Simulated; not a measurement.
**Cd2HgO3: density, localisation and related maps**

The calculation's input:

```
crystal:
  lattice:
    - [3.0183401229, -1.7406786437, 0.0301527159]
    - [3.0183401229, 1.7406786437, 0.0301527159]
    - [-2.2086132866, 0.0, 8.978492535]
  atoms:
    - { symbol: Cd, position: [0.2185404561, 0.2185404561, 0.1487709723] }
    - { symbol: Cd, position: [0.7814595439, 0.7814595439, 0.8512290277] }
    - { symbol: Hg, position: [0.0, 0.0, 0.5] }
    - { symbol: O, position: [0.0689742623, 0.0689742623, 0.7216117346] }
    - { symbol: O, position: [0.9310257377, 0.9310257377, 0.2783882654] }
    - { symbol: O, position: [0.5, 0.5, 0.0] }
basis:
  ecutwfc: 420
kpoints:
  mp_grid: { grid: [12, 12, 4] }
hamiltonian:
  xc: pbe
scf:
  occupations: { method: fermi_dirac, width: 0.15 }
output:
  forces: true
  stress: true
  eigenvalues: true
  write_density: true
  write_potential: true
  elf: true
  volumetric_format: npy
relax:
  adjacent_minimum: "off"
  f_tol: 0.001
  max_steps: 60
  cell: { stress_tol: 0.01 }
```

Launched as:

```sh
dft run input.yaml --threads 1 --pin off --max-ram 2560MiB --backend cpu --events-out ev --progress --plain --runs-dir out
```

Below, planes, directions and counts refer to the standardised cell (a = 3.48 Å, b = 3.48 Å, c = 27.01 Å, α = 89.94°, β = 90.06°, γ = 120.00°).

The fields are those of the run's last geometry, not of the input's.

Space group C2/m; a structure generated by program, which may or may not match a known phase.

Method: DFT PBE, scalar-relativistic, plane waves, PAW.

The density is the valence pseudo-density of a PAW calculation; it isn't the true density close to the nuclei.

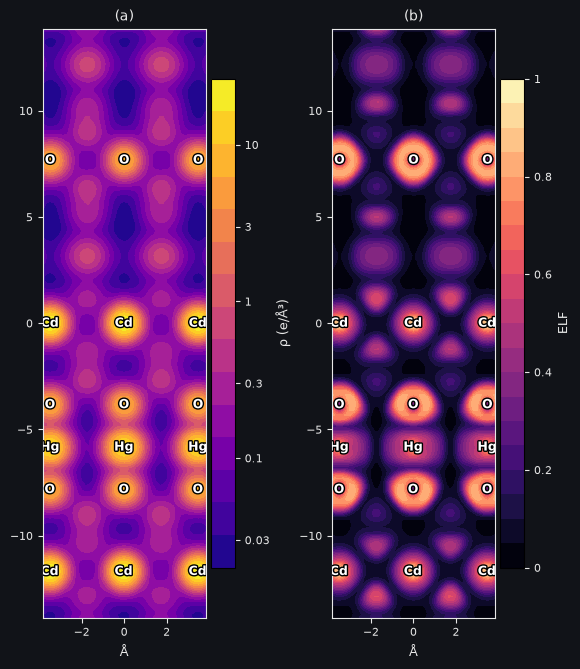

Figure 1. (a) valence pseudo-density; (b) electron localisation function on the (100) plane of the standardised cell.

Q: Read the bonding off the picture.

A:
- Atoms in the plane: Cd, Hg and O.
- Hg–O (2.00 Å): ρ at the midpoint is about 0.99 e/Å³; the ELF peaks at about 0.75 in the valence shell of O, 0.6 Å from its nucleus, and is about 0.25 at the midpoint: no shared electron pair shows on this line.
- Between the atoms the lowest density in this plane is 0.02 e/Å³.
- The features right at Cd and Hg lie inside the PAW spheres, where the map follows smoothed inner orbitals and isn't to be read closely.

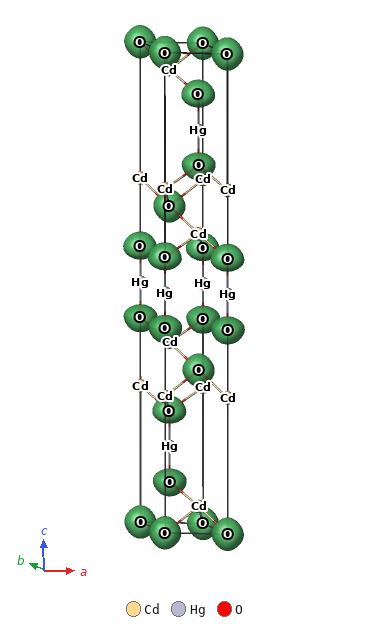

Figure 2. Isosurface of the electron localisation function at 0.65 (green), seen slightly off an axis. Only the valence region is drawn (cores and ρ < 0.01 e/Å³ removed). Sticks mark near contacts.

Q: Identify the bonds, lone pairs and shells in this picture.

A: At this value the surface marks out nine regions wrapped around O (the valence shell of each), counted in one cell of 18 atoms. Any copies at cell faces, edges or corners count once. Along the contacts the grid gives the following. Cd–O (2.33 Å): the ELF peaks at about 0.85 in the valence shell of O, 0.6 Å from its nucleus, and drops to about 0.10 between the two atoms; no shared electron pair shows on this line.

Q: Metal or insulator at this level of theory?

A: It is metallic or semimetallic at this level of theory: no gap opens.

Run time: the PBE cell relaxation behind this (6 atoms in its input) took 14 min of wall time on one thread of Intel Xeon at 2.5 GHz (Skylake/Cascade Lake), with a peak memory of 0.78 GiB. The host was shared with other jobs. The program was a development build.
